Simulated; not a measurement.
# Fermi surface of Mg$_{3}$Cu (Pmm2)

The calculation's input:

```yaml
crystal:
  lattice:
    - [3.056372, 0.0, 0.0]
    - [0.0, 4.758413, 0.0]
    - [0.0, 0.0, 5.186648]
  atoms:
    - { symbol: Mg, position: [0.0, 0.0, 0.668319] }
    - { symbol: Mg, position: [0.0, 0.5, 0.322819] }
    - { symbol: Mg, position: [0.5, 0.5, 0.843719] }
    - { symbol: Cu, position: [0.5, 0.0, 0.165142] }
basis:
  ecutwfc: 500
kpoints:
  mp_grid: { grid: [14, 8, 8] }
hamiltonian:
  xc: r2scan
scf:
  occupations: { method: gaussian, width: 0.05 }
output:
  forces: true
  eigenvalues: true
  eigenstates:
    nscf_kmesh: { grid: [26, 16, 16] }
    top_band: c6
    de_dk: true
    localisation: true
  stress: true
checkpoint:
  write: ck
  compress: false
  write_wavefunctions: false
  write_every: 100000
```

Launched as:

```sh
dft run input.yaml --threads 1 --pin off --max-ram 3072MiB --backend cpu --events-out ev --progress --plain --runs-dir out
```

Method: DFT r2SCAN, scalar-relativistic, plane waves, PAW; levels and slopes on a dense k mesh at the converged density. No spin polarisation. k mesh for the levels: 26×16×16. Unrelaxed database geometry. The cell comes from a database of computed structures, not from a measurement.

## 1. The sheets

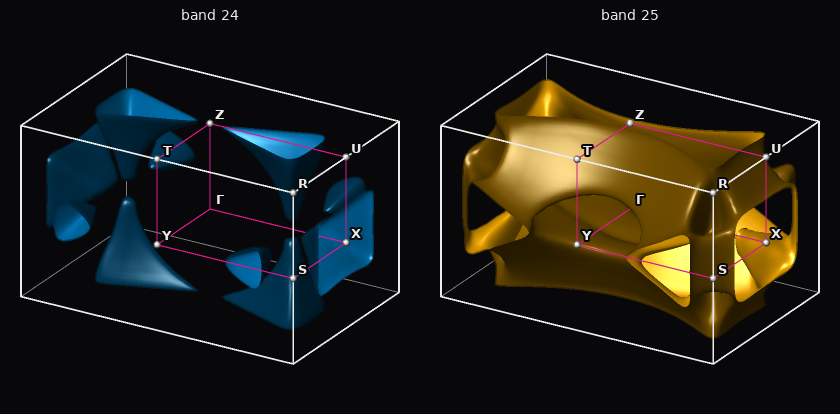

The figure shows the computed Fermi surface of this crystal. Each panel holds one band. The brighter face of a sheet looks towards empty states.

**What does each sheet look like, and where are the electron and hole pockets?**

Two bands cross the Fermi level; this is a three-dimensional metal. One further band (26) crosses it only in tiny pockets, up to 87 meV deep, and is left out of the picture of the sheets.

Band 24: one hole pocket centred at X (2.6 % of the zone), two hole pockets on the Z–U line (each 2.0 % of the zone) and two hole pockets on the S–Y line (each 0.50 % of the zone).
Band 25: an open network that joins neighbouring zones in all directions (the band is filled at Γ, U, Y, S, T and R and empty at X and Z).
A pocket cut by a face of the zone is counted once with the part on the opposite face.

## 2. Quantum oscillations

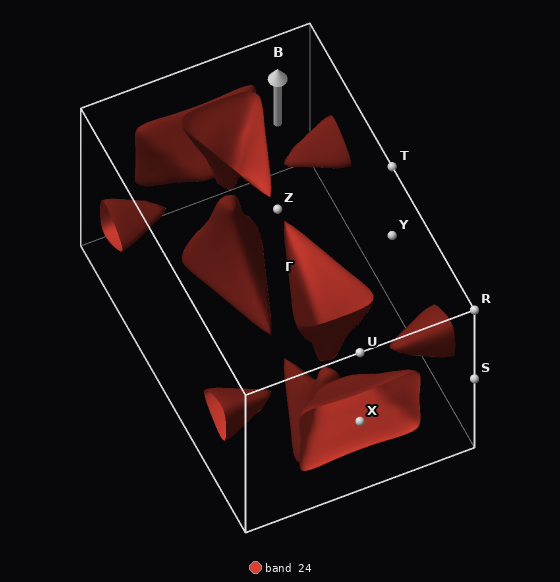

A band of this crystal with a closed pocket at the Fermi level (other bands may have more); the arrow B points along [001]. One band is drawn. The brighter face of a sheet looks towards empty states. Conventional cell: a = 3.06 Å, b = 4.76 Å, c = 5.19 Å, α = 90.00°, β = 90.00°, γ = 90.00°.

**Estimate the largest cross-section normal to [001], and the quantum-oscillation frequency for a field along [001], of the pocket of band 24 at X.**

The hole pocket of band 24 at X: about 0.27 Å⁻², so F = ħA/2πe ≈ 2.8 kT; it holds 0.052 holes per cell.

## 3. Cuts and bands

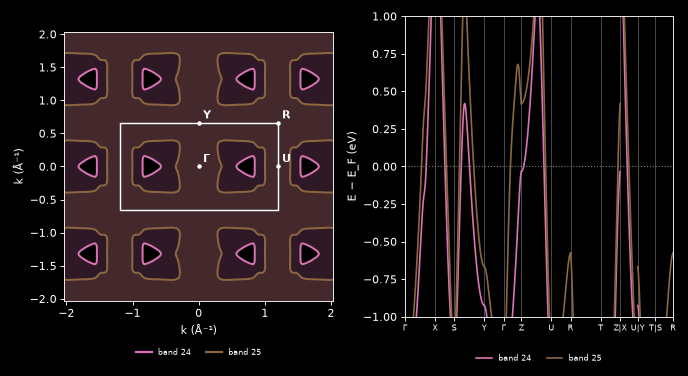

This crystal: cut through the Fermi surface in the plane through Γ, U and Y, filled states shaded, and the bands that cross the Fermi level.

**Give each band's level at the labelled points, in eV from the Fermi level.**

| band | Γ | X | Z | U | Y | S |
| --- | --- | --- | --- | --- | --- | --- |
| band 24 | below | above | −0.03 | below | −0.93 | below |
| band 25 | below | above | +0.42 | below | −0.67 | below |

Negative values are filled states; "above" and "below" lie outside the plotted window.

## 4. Weight on the atoms

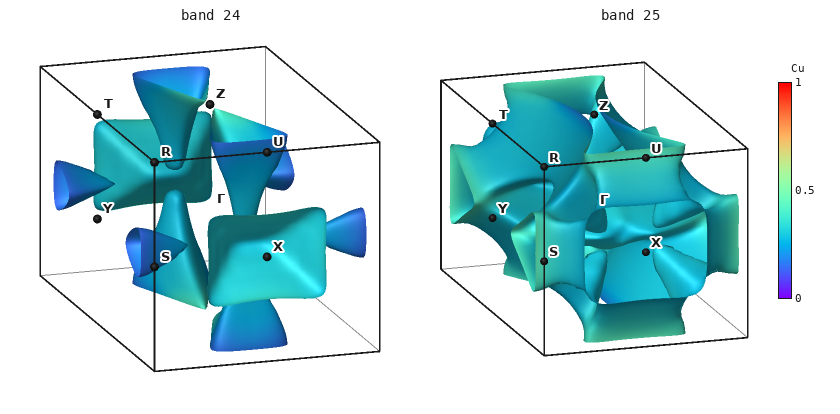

Fermi surface of this crystal, coloured by the weight of the states on Cu (Voronoi cells).

**How much Cu character do the sheets have, and what else?**

Band 24: Mg (73 %) and Cu (27 %). Band 25: Mg (69 %) and Cu (31 %).

Necks and pockets thinner than about two mesh steps aren't resolved, so separate pockets may in truth be joined.

Time for the whole run: 6.9 min on 1 thread of Intel(R) Xeon(R) Platinum 8259CL CPU @ 2.50GHz (Skylake/Cascade Lake), on a shared host, peak memory 1.7 GiB.
